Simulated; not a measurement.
## BP (F-43m): F_i (void), q = 0

Wanted: the geometry of F_i (void) at charge 0 in BP (F-43m), and the states that it brings. We take a cell of 54 host atoms with 1 F put in.

Method: plane-wave PAW DFT, r2SCAN; relaxation and single points of a defect supercell.

## (1) Set-up

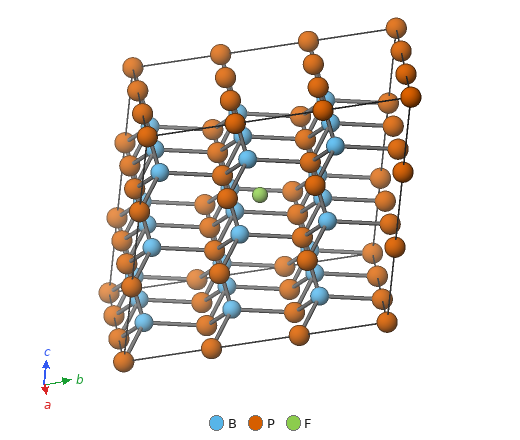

The cell as given, slightly off an axis (boron blue, phosphorus orange, fluorine green). Bonds to atoms that aren't drawn are left out. Some periodic images of atoms are drawn too.

The cell holds 55 atoms: 27 B, 27 P and 1 F. Cell: a = 9.623 Å, b = 9.623 Å, c = 9.623 Å, α = 60.0°, β = 60.0°, γ = 60.0°. It derives from BP (space group F-43m). Nearest the centre at fractional (0.750, 0.083, 0.750): F55 at 0.00 Å, B41 at 1.96 Å, B5 at 1.96 Å, B37 at 1.96 Å, B47 at 1.96 Å, P52 at 2.27 Å, P36 at 2.27 Å, P54 at 2.27 Å.

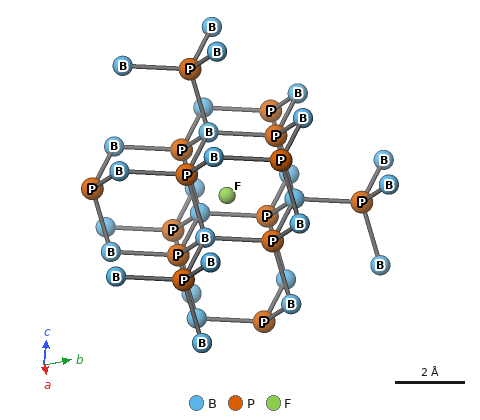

The atoms within 5 Å of the centre.

Structure file:

```xyz
55
Lattice="0.0000 6.8046 6.8046 6.8046 0.0000 6.8046 6.8046 6.8046 0.0000" Properties=species:S:1:pos:R:3 pbc="T T T"
B     0.0000    0.0000    0.0000
P     3.4023    3.4023    3.4023
B     2.2682    2.2682    0.0000
P     5.6705    5.6705    3.4023
B     4.5364    4.5364    0.0000
P     7.9386    7.9386    3.4023
B     2.2682    0.0000    2.2682
P     5.6705    3.4023    5.6705
B     4.5364    2.2682    2.2682
P     7.9386    5.6705    5.6705
B     6.8046    4.5364    2.2682
P    10.2068    7.9386    5.6705
B     4.5364    0.0000    4.5364
P     7.9386    3.4023    7.9386
B     6.8046    2.2682    4.5364
P    10.2068    5.6705    7.9386
B     9.0727    4.5364    4.5364
P    12.4750    7.9386    7.9386
B     0.0000    2.2682    2.2682
P     3.4023    5.6705    5.6705
B     2.2682    4.5364    2.2682
P     5.6705    7.9386    5.6705
B     4.5364    6.8046    2.2682
P     7.9386   10.2068    5.6705
B     2.2682    2.2682    4.5364
P     5.6705    5.6705    7.9386
B     4.5364    4.5364    4.5364
P     7.9386    7.9386    7.9386
B     6.8046    6.8046    4.5364
P    10.2068   10.2068    7.9386
B     4.5364    2.2682    6.8046
P     7.9386    5.6705   10.2068
B     6.8046    4.5364    6.8046
P    10.2068    7.9386   10.2068
B     9.0727    6.8046    6.8046
P    12.4750   10.2068   10.2068
B     0.0000    4.5364    4.5364
P     3.4023    7.9386    7.9386
B     2.2682    6.8046    4.5364
P     5.6705   10.2068    7.9386
B     4.5364    9.0727    4.5364
P     7.9386   12.4750    7.9386
B     2.2682    4.5364    6.8046
P     5.6705    7.9386   10.2068
B     4.5364    6.8046    6.8046
P     7.9386   10.2068   10.2068
B     6.8046    9.0727    6.8046
P    10.2068   12.4750   10.2068
B     4.5364    4.5364    9.0727
P     7.9386    7.9386   12.4750
B     6.8046    6.8046    9.0727
P    10.2068   10.2068   12.4750
B     9.0727    9.0727    9.0727
P    12.4750   12.4750   12.4750
F     5.6705   10.2068    5.6705
```

Screening for the image-charge correction: ε∞ = 9.31, ε0 = 9.42, computed on the host (DFPT, PBEsol, on the r2SCAN cell), and a cell off the functional's own equilibrium shifts the ionic part.

The cell's shortest repeat is 9.6 Å.

Spin is on, and the cell's moment is fixed at 1 μB.

## (2) Relaxing the atoms, r2SCAN

Each atom starts 0.05 Å or so off its site in a random direction: a symmetric start keeps its symmetry, and would miss off-centre moves and Jahn–Teller distortions. Forces are taken on a 2×2×2 shifted mesh. The electron count is odd, so at least one spin is unpaired; this run locks the moment at 1 μB.

Input file q0_M1.relax/input.yaml:

```yaml
crystal:
  lattice:
    - [0.0, 2.26818541, 2.26818541]
    - [2.26818541, 0.0, 2.26818541]
    - [2.26818541, 2.26818541, 0.0]
  atoms:
    - { symbol: B, position: [0.0, 0.0, 0.0] }
    - { symbol: P, position: [0.75, 0.75, 0.75] }
  supercell: [3, 3, 3]
  defects: [{ interstitial: { symbol: F, position: [0.75, 0.083333, 0.75] } }]
basis:
  ecutwfc: 500
  xc_grid: 2
hamiltonian:
  xc: r2scan
  pseudopotentials: { kind: paw, paw: { folder: soft_1 } }
kpoints:
  mp_grid: { grid: [2, 2, 2], shift: [0.5, 0.5, 0.5] }
magnetization:
  spin_polarized: true
  initial_magnetization: 1
  spin_locking: { lock_magnetization: hard }
scf:
  occupations: { method: fixed }
  max_iter: 60
output:
  forces: true
  charged_corrections: { epsilon: 9.31, static_epsilon: 9.42 }
relax:
  f_tol: 0.02
  max_steps: 80
  random_displacement: { amplitude: 0.05, seed: 8639 }
checkpoint:
  write: "../q0_M1.relax.run"
  compress: false
  write_wavefunctions: true
  write_every: 100000
```

Command:

```console
$ dft run input.yaml --threads 4 --pin off --max-ram 7536MiB --backend cpu --events-out ev --progress --plain --runs-dir out
```

Numbers of over 12 decimals in the logs are rounded to 6 here.

The program printed:

```text
[... repeated set-up lines and file paths are left out, and long positions are rounded to six places ...]
Warning: This run holds its total moment fixed (magnetization.spin_locking.lock_magnetization: hard) and mixes its density by anderson or broyden (scf.mixing.algorithm, typed or taken by auto). [...]
Engine: dft, aarch64-unknown-linux-gnu
Pseudopotentials: kind: paw
Pseudopotential: B, paw, valence charge 3, recommended cutoff 500 eV (meta_gga), soft_1/B.paw
Pseudopotential: P, paw, valence charge 5, recommended cutoff 500 eV (meta_gga), soft_1/P.paw
Pseudopotential: F, paw, valence charge 7, recommended cutoff 500 eV (meta_gga), soft_1/F.paw
Functional definition: r2SCAN
  parameter k0 = 0.174
  parameter k1 = 0.065
  parameter a1 = 4.9479
  exchange = r2scan_x(k0 = k0, k1 = k1, a1 = a1)
  correlation = r2scan_c
Crystal: 55 atoms, lattice volume = 630.129 Å³
Basis set: ecut = 500 eV, 16049 PW (Γ), exchange–correlation on 144×144×144 points (8 copies of the dense FFT grid, shifted against one another)
Bands: 167, of which v1, the nominal top of the filled ones, is band 112 counted from 1 (111 counted from 0)
Symmetry: 1 space group operations
k-points: 4 of 8 (time reversal used)
Non-local potential: B, projectors of the file, l = 0: 2, l = 1: 2, l = 2: 1
Non-local potential: P, projectors of the file, l = 0: 2, l = 1: 2, l = 2: 1
Non-local potential: F, projectors of the file, l = 0: 2, l = 1: 2, l = 2: 1
PAW form: soft (Blöchl's): semilocal exchange-correlation on the pseudo side does not see the compensation charge
PAW frozen core: B, regenerated for the run's functional (the file was generated under x = pbe(κ = 0.804, μ = 0.219515), c = pbe(β = 0.066725))
PAW frozen core: P, regenerated for the run's functional (the file was generated under x = pbe(κ = 0.804, μ = 0.219515), c = pbe(β = 0.066725))
PAW frozen core: F, regenerated for the run's functional (the file was generated under x = pbe(κ = 0.804, μ = 0.219515), c = pbe(β = 0.066725))
PAW one-centre angular grid: B, 302 points (default); XC on 223 of its mesh's 2233 points in the sphere
PAW one-centre angular grid: P, 302 points (default); XC on 160 Gauss nodes
PAW one-centre angular grid: F, 302 points (default); XC on 160 Gauss nodes
Initial density: superposition of atomic densities (chi_scale 0.1, normalization cell, long waves 5 % of neutral atoms (reshape's long-wave potential 1.05 eV rms, cloud 1.41 Å wide))
Starting moments: Σ|m| = 1 μB on 55 of 55 sites
Initial wavefunctions: pseudopotential atomic-orbital guess
Functional: x = r2scan, c = r2scan; τ floored in thin density (d = 2e-4 eV/Å³)
SCF iter   1: F=—  HF=-25595.139313 eV  |F-HF|=—  |Δ(HF+E_count)|=         —  Δρ=9.51e-2 (↑9.51e-2 ↓9.50e-2)  dr2=4.15e2  dr2_τ=2.97e0  dr2_m=2.61e-3  M=1.000 μB ∫|m|=1.000 μB  β_m=1.20  ethr=3.10e-3  ⟨swp⟩=6.0  Hψ=4916  notcnv=0  defer=422
preconditioner: auto → Resta (q_TF=auto, 2.295 Å⁻¹)  ε∞=4.6  [insulator: Δε(μ)=0.019 eV  Ē_g=11.723 eV  n_scr=136 (ndim 8)  ℏωp=22.1 eV  f_vac=0.000  ε∞_Penn≈4.6]
spin=Collinear: Resta preconditioning applied to the charge; magnetization (m = ρ↑ − ρ↓) channel mixes plain (no charge-response kernel on spin).
SCF iter   2: F=—  HF=-25558.707520 eV  |F-HF|=—  |Δ(HF+E_count)|=    3.64e1  Δρ=4.46e-2 (↑4.46e-2 ↓4.38e-2)  dr2=3.60e1  dr2_τ=1.28e0  dr2_m=7.10e-3  M=1.000 μB ∫|m|=1.006 μB  β_m=1.20  ethr=3.10e-3  ⟨swp⟩=4.8  Hψ=5416  notcnv=0  defer=418  κ⁻¹=1.0e0(r=1)
SCF iter   3: F=—  HF=-25553.508744 eV  |F-HF|=—  |Δ(HF+E_count)|=    5.20e0  Δρ=2.77e-2 (↑2.77e-2 ↓2.73e-2)  dr2=1.57e1  dr2_τ=8.26e-2  dr2_m=4.61e-4  M=1.000 μB ∫|m|=1.045 μB  β_m=1.20  ethr=3.10e-3  ⟨swp⟩=2.1  Hψ=2328  notcnv=0  defer=409  κ⁻¹=8.0e-3(r=2)
SCF iter   4: F=—  HF=-25551.822334 eV  |F-HF|=—  |Δ(HF+E_count)|=    1.69e0  Δρ=1.60e-2 (↑1.15e-2 ↓1.60e-2)  dr2=4.46e0  dr2_τ=4.13e-2  dr2_m=5.52e-2  M=1.000 μB ∫|m|=1.113 μB  β_m=1.20  ethr=3.10e-3  ⟨swp⟩=4.5  Hψ=2409  notcnv=0  defer=404  κ⁻¹=1.6e-3(r=3)
SCF iter   5: F=—  HF=-25551.332374 eV  |F-HF|=—  |Δ(HF+E_count)|=   4.90e-1  Δρ=7.32e-3 (↑7.32e-3 ↓4.99e-3)  dr2=6.36e-1  dr2_τ=1.04e-2  dr2_m=5.52e-2  M=1.000 μB ∫|m|=1.087 μB  β_m=1.20  ethr=2.00e-3  ⟨swp⟩=2.4  Hψ=1515  notcnv=0  defer=422  κ⁻¹=9.6e-4(r=4)
SCF iter   6: F=—  HF=-25551.365879 eV  |F-HF|=—  |Δ(HF+E_count)|=   3.35e-2  Δρ=2.74e-3 (↑2.74e-3 ↓2.72e-3)  dr2=2.22e-1  dr2_τ=9.72e-4  dr2_m=5.83e-4  M=1.000 μB ∫|m|=1.070 μB  β_m=1.20  ethr=2.85e-4  ⟨swp⟩=2.2  Hψ=2251  notcnv=0  defer=428  κ⁻¹=3.2e-4(r=5)
SCF iter   7: F=—  HF=-25551.366754 eV  |F-HF|=—  |Δ(HF+E_count)|=   8.75e-4  Δρ=2.16e-3 (↑2.16e-3 ↓1.07e-3)  dr2=6.41e-2  dr2_τ=1.09e-3  dr2_m=3.25e-3  M=1.000 μB ∫|m|=1.064 μB  β_m=1.20  ethr=9.96e-5  ⟨swp⟩=2.0  Hψ=1924  notcnv=0  defer=428  κ⁻¹=3.0e-5(r=6)
SCF iter   8: F=—  HF=-25551.369977 eV  |F-HF|=—  |Δ(HF+E_count)|=   3.22e-3  Δρ=5.63e-4 (↑5.37e-4 ↓5.63e-4)  dr2=5.13e-3  dr2_τ=1.02e-4  dr2_m=1.97e-5  M=1.000 μB ∫|m|=1.065 μB  β_m=1.20  ethr=2.88e-5  ⟨swp⟩=3.0  Hψ=1898  notcnv=0  defer=428  κ⁻¹=3.5e-6(r=7)
SCF iter   9: F=—  HF=-25551.370926 eV  |F-HF|=—  |Δ(HF+E_count)|=   9.49e-4  Δρ=3.29e-4 (↑3.29e-4 ↓3.18e-4)  dr2=1.31e-3  dr2_τ=3.51e-5  dr2_m=5.77e-6  M=1.000 μB ∫|m|=1.065 μB  β_m=1.20  ethr=2.30e-6  ⟨swp⟩=3.0  Hψ=2080  notcnv=0  defer=428  κ⁻¹=8.0e-7(r=8)
SCF iter  10: F=—  HF=-25551.371774 eV  |F-HF|=—  |Δ(HF+E_count)|=   8.48e-4  Δρ=1.04e-4 (↑8.43e-5 ↓1.04e-4)  dr2=1.11e-4  dr2_τ=2.22e-6  dr2_m=8.94e-6  M=1.000 μB ∫|m|=1.065 μB  β_m=1.20  ethr=5.89e-7  ⟨swp⟩=2.1  Hψ=1748  notcnv=0  defer=428  κ⁻¹=2.3e-6(r=8)
SCF iter  11: F=—  HF=-25551.371835 eV  |F-HF|=—  |Δ(HF+E_count)|=   6.10e-5  Δρ=4.14e-5 (↑3.80e-5 ↓4.14e-5)  dr2=3.10e-5  dr2_τ=3.44e-7  dr2_m=3.10e-7  M=1.000 μB ∫|m|=1.064 μB  β_m=1.20  ethr=4.97e-8  ⟨swp⟩=2.9  Hψ=1860  notcnv=0  defer=428  κ⁻¹=7.6e-7(r=8)
SCF iter  12: F=—  HF=-25551.371841 eV  |F-HF|=—  |Δ(HF+E_count)|=   5.67e-6  Δρ=1.79e-5 (↑1.29e-5 ↓1.79e-5)  dr2=2.72e-6  dr2_τ=9.97e-8  dr2_m=3.22e-7  M=1.000 μB ∫|m|=1.064 μB  β_m=1.20  ethr=4.48e-9  ⟨swp⟩=5.0  Hψ=3656  notcnv=0  κ⁻¹=1.8e-6(r=8)
SCF iter  13: F=-25551.371842 eV  HF=-25551.371842 eV  |F-HF|=1.49e-7  |Δ(HF+E_count)|=   9.18e-7  Δρ=5.60e-6 (↑5.31e-6 ↓5.60e-6)  dr2=3.90e-7  dr2_τ=2.73e-8  dr2_m=1.39e-8  M=1.000 μB ∫|m|=1.064 μB  ethr=1.22e-9  ⟨swp⟩=4.1  Hψ=3149  notcnv=0
SCF 1 converged in 13 iterations: F = -25551.371842 eV  dr2 = 3.90e-7
  greatest PAW one-centre occupation: 0.951 electrons in one spin orbital (limit 2), on the F atom at site 54 (counted from 0), in its partial waves of l = 0
[...]
SCF iter   1: F=—  HF=-25553.527580 eV  |F-HF|=—  |Δ(HF+E_count)|=         —  Δρ=5.72e-4 (↑3.87e-4 ↓5.72e-4)  dr2=7.08e-3  dr2_τ=2.90e-3  dr2_m=1.46e-4  M=1.000 μB ∫|m|=1.079 μB  β_m=1.20  ethr=5.33e-5  ⟨swp⟩=4.8  Hψ=2665  notcnv=0  defer=427
SCF iter   2: F=—  HF=-25553.530038 eV  |F-HF|=—  |Δ(HF+E_count)|=   2.46e-3  Δρ=2.79e-4 (↑2.79e-4 ↓2.71e-4)  dr2=2.54e-3  dr2_τ=1.08e-5  dr2_m=8.60e-6  M=1.000 μB ∫|m|=1.079 μB  β_m=1.20  ethr=3.18e-6  ⟨swp⟩=2.1  Hψ=2306  notcnv=0  defer=428  κ⁻¹=1.0e0(r=1)
SCF iter   3: F=—  HF=-25553.529561 eV  |F-HF|=—  |Δ(HF+E_count)|=   4.77e-4  Δρ=1.55e-4 (↑1.53e-4 ↓1.55e-4)  dr2=6.67e-4  dr2_τ=3.64e-6  dr2_m=7.86e-7  M=1.000 μB ∫|m|=1.079 μB  β_m=1.20  ethr=1.14e-6  ⟨swp⟩=2.0  Hψ=1656  notcnv=0  defer=426  κ⁻¹=1.1e-1(r=2)
SCF iter   4: F=—  HF=-25553.529402 eV  |F-HF|=—  |Δ(HF+E_count)|=   1.59e-4  Δρ=5.16e-5 (↑5.16e-5 ↓5.15e-5)  dr2=5.26e-5  dr2_τ=5.96e-7  dr2_m=1.65e-7  M=1.000 μB ∫|m|=1.079 μB  β_m=1.20  ethr=2.99e-7  ⟨swp⟩=2.0  Hψ=1848  notcnv=0  defer=421  κ⁻¹=7.8e-3(r=3)
SCF iter   5: F=—  HF=-25553.529190 eV  |F-HF|=—  |Δ(HF+E_count)|=   2.12e-4  Δρ=3.00e-5 (↑3.00e-5 ↓2.95e-5)  dr2=1.64e-5  dr2_τ=1.14e-7  dr2_m=2.08e-8  M=1.000 μB ∫|m|=1.079 μB  β_m=1.20  ethr=2.36e-8  ⟨swp⟩=2.0  Hψ=1848  notcnv=0  defer=420  κ⁻¹=1.3e-3(r=4)
SCF iter   6: F=—  HF=-25553.529191 eV  |F-HF|=—  |Δ(HF+E_count)|=   6.79e-7  Δρ=1.05e-5 (↑9.38e-6 ↓1.05e-5)  dr2=1.32e-6  dr2_τ=2.28e-8  dr2_m=2.80e-8  M=1.000 μB ∫|m|=1.079 μB  β_m=1.20  ethr=7.35e-9  ⟨swp⟩=2.0  Hψ=1848  notcnv=0  defer=420  κ⁻¹=1.2e-4(r=5)
SCF iter   7: F=—  HF=-25553.529191 eV  |F-HF|=—  |Δ(HF+E_count)|=   2.78e-7  Δρ=5.40e-6 (↑5.40e-6 ↓5.25e-6)  dr2=4.60e-7  dr2_τ=5.71e-9  dr2_m=2.92e-9  M=1.000 μB ∫|m|=1.079 μB  β_m=1.20  ethr=5.92e-10  ⟨swp⟩=2.0  Hψ=1848  notcnv=0  defer=420  κ⁻¹=4.4e-5(r=6)
SCF iter   8: F=—  HF=-25553.529191 eV  |F-HF|=—  |Δ(HF+E_count)|=   1.12e-7  Δρ=1.90e-6 (↑1.82e-6 ↓1.90e-6)  dr2=5.09e-8  dr2_τ=1.16e-9  dr2_m=1.07e-9  M=1.000 μB ∫|m|=1.079 μB  β_m=1.20  ethr=4.48e-11  ⟨swp⟩=3.0  Hψ=4140  notcnv=0  κ⁻¹=8.1e-6(r=7)
SCF iter   9: F=-25553.529192 eV  HF=-25553.529192 eV  |F-HF|=3.47e-9  |Δ(HF+E_count)|=   2.38e-8  Δρ=9.63e-7 (↑9.63e-7 ↓9.45e-7)  dr2=1.04e-8  dr2_τ=2.57e-10  dr2_m=1.33e-10  M=1.000 μB ∫|m|=1.079 μB  ethr=2.28e-11  ⟨swp⟩=4.0  Hψ=3060  notcnv=0
SCF 6 converged in 9 iterations: F = -25553.529192 eV  dr2 = 1.04e-8
relax step   6: F+E_penalty+E_count = -25553.52919151 eV  Δ(F+E_penalty+E_count) = -1.772e-3 eV  max|allowed force component| = 1.995e-2 eV/Å  Δτ_max = 0.0151 Å  (9 SCF iters, accepted)
NSCF: frozen V_eff on 4 k-points
the band table was solved once a step of the walk had ended and its energy, with any forces and stress, was formed, with the checks that follow a solve (8158 applications of the Hamiltonian). They found nothing against the state; [...]
iter 1 solved again at ethr=4.68e-12 eV; its pass at ethr=3.10e-3 eV (dr2=1.04e-8 eV) is discarded
SCF iter   1: F=—  HF=-25553.529192 eV  |F-HF|=—  |Δ(HF+E_count)|=         —  Δρ=9.63e-7 (↑9.63e-7 ↓9.44e-7)  dr2=1.04e-8  dr2_τ=2.57e-10  dr2_m=1.34e-10  M=1.000 μB ∫|m|=1.079 μB  β_m=1.20  ethr=4.68e-12  ⟨swp⟩=1.0  Hψ=3736  notcnv=0
SCF iter   2: F=-25553.529192 eV  HF=-25553.529192 eV  |F-HF|=2.22e-9  |Δ(HF+E_count)|=   2.33e-9  Δρ=6.96e-7 (↑6.96e-7 ↓6.92e-7)  dr2=5.72e-9  dr2_τ=1.39e-10  dr2_m=6.63e-12  M=1.000 μB ∫|m|=1.079 μB  ethr=4.67e-12  ⟨swp⟩=2.0  Hψ=2260  notcnv=0
SCF 7 converged in 2 iterations: F = -25553.529192 eV  dr2 = 5.72e-9
NSCF: frozen V_eff on 4 k-points
the band table was solved once a step of the walk had ended and its energy, with any forces and stress, was formed, with the checks that follow a solve (4898 applications of the Hamiltonian). They found nothing against the state; [...]
SCF converged after 2 iterations
Stability not checked: this state was not tested for a lower state beside it, because the mixer in use, unlike msr1, does not test its closes by its own steps (another_mixer; see scf.mixing.algorithm and scf.lower_state_search)
Magnetization: 1.0000 μB (112.0000 up, 111.0000 down)
Absolute magnetization: 1.0797 μB (∫|ρ↑−ρ↓|, with the PAW one-centre terms)
Spin contamination: 0.0013 ħ² per cell (⟨S²⟩ above its minimum at these occupations)
Per-site moments (μB) at R_I (Å): [(0.00694923, 0.799027), (0.00805456, 0.803870), (0.0056854, 0.801496), [... 52 left out ...]
Free energy (F): -25553.529192 eV
Harris-Foulkes:  -25553.529192 eV  (|F-HF|=2.22e-9)
Internal energy: -25553.529192 eV  (E = F + TS)
E sigma→0 (E₀):  -25553.529192 eV
Fermi energy:    9.158702 (↑ 9.134750, ↓ 9.158702) eV
--- Per-component energies (eV) ---
  E_band       = 524.420027
  E_kinetic    = 3470.603368
  E_local      = -2480.451099  (includes V_loc(G=0)·N_el)
  E_nonlocal   = 1141.014296
  E_hartree    = 832.366243
  E_xc         = -2820.082160
  E_vxc        = -3058.964752  (∫ρ·V_xc dr)
  E_paw        = -17640.658024  (= ΣΔE_a)
  E_vpaw       = -353.923295  (= ΣTr[D̂ρ^β])
  E_aug_tail   = 0.000301  (compensation charges beyond the density's cutoff)
  E_vtau       = 141.408598  (kinetic-family band-sum trace: ∫τ·v_τ [+ j·A + Jᵃ·Aᵃ] dr)
  E_ewald      = -8053.340045
  E_core_change = -2.982072  (= ΣΔE_core)
  E_smearing   = -0.000000  (= −TS)
  E_closure    = -0.000000  (closes the sum)
  Σ components = -25553.529192   (vs F -25553.529192, Δ=0.00e0)
--- Forces (eV/Å), atoms counted from 1 ---
  atom   1  B      0.00029693    -0.00616714    -0.00647585
  atom   2  P     -0.00876543    -0.00003435    -0.00162876
  [... 2 atoms left out ...]
  atom   5  B      0.00069984    -0.00250390     0.00712816
  [... 16 atoms left out ...]
  atom  22  P     -0.01191820     0.00717585     0.00384251
  [... 1 atom left out ...]
  atom  24  P     -0.00918658    -0.00129795    -0.00059843
  [... 11 atoms left out ...]
  atom  36  P     -0.00956309     0.00151424     0.00172254
  atom  37  B      0.00652542    -0.00802528     0.00424283
  [... 3 atoms left out ...]
  atom  41  B      0.00232991    -0.00962873    -0.00605650
  [... 5 atoms left out ...]
  atom  47  B      0.01513817    -0.00889403     0.00677064
  [... 4 atoms left out ...]
  atom  52  P     -0.00660298     0.00217058     0.00254764
  [... 1 atom left out ...]
  atom  54  P     -0.00734509     0.01295952     0.00091417
  atom  55  F     -0.00859001    -0.00064683    -0.01433172
  max |Σ_I F_I| component: 9.23e-4 eV/Å
--- Band table (eV; the first three rows and the last of 8) ---
  k-point 0 ↑: bands = ["-16.7224", "-6.7990", "-5.7970", "-5.1986", [... 159 left out ...] "15.8280", "15.8360", "15.9768", "16.8891"]
  k-point 1 ↑: bands = ["-16.7224", "-6.4838", "-6.1203", "-5.7919", [... 159 left out ...] "15.8508", "15.8794", "15.9418", "15.9523"]
  [... further k-points left out ...]
--- Relaxed structure (6 steps of the walk, 6 accepted, 0 SCFs on fresh bases) ---
  F+E_penalty+E_count = -25553.52919151 eV   max|allowed force component| = 1.995e-2 eV/Å
  atoms:
    - { symbol: B, position: [0.001692, -0.002146, 0.001667] }
    - { symbol: P, position: [0.250441, 0.250609, 0.249941] }
    [... 2 atoms left out ...]
    - { symbol: B, position: [0.006370, -0.003282, 0.664532] }
    [... 16 atoms left out ...]
    - { symbol: P, position: [0.580166, 0.253619, 0.580081] }
    [... 1 atom left out ...]
    - { symbol: P, position: [0.576453, 0.255473, 0.922470] }
    [... 11 atoms left out ...]
    - { symbol: P, position: [0.580783, 0.914021, 0.919761] }
    - { symbol: B, position: [0.663604, -0.003381, 0.008580] }
    [... 3 atoms left out ...]
    - { symbol: B, position: [0.665101, -0.001871, 0.665196] }
    [... 5 atoms left out ...]
    - { symbol: B, position: [0.663506, 0.340848, 0.663942] }
    [... 4 atoms left out ...]
    - { symbol: P, position: [0.920468, 0.912950, 0.579752] }
    [... 1 atom left out ...]
    - { symbol: P, position: [0.922416, 0.908967, 0.923405] }
    - { symbol: F, position: [0.761649, 0.091559, 0.753507] }
```

Run time: 7.1 min. Hardware: 4 threads of Arm Neoverse V1, shared host; peak memory 3.6 GiB; 28 min of CPU time.

[end of part 1 of 2]

[Logs are printed without paths, hosts, clocks, repeated set-up lines and the standing remarks that a program may print on its own settings, such as how far it seeks lower states.]

[Hosts, paths, dates, database ids (printed as entryN), source tags and the programs' standing remarks are cut or masked in the printed files.]

[A defect's name tells the site on which it was built; relaxed atoms can leave that site.]

[For some hosts the program warned that the k-mesh of the response run may be too coarse for force constants and the static dielectric constant; such warnings are not shown here.]
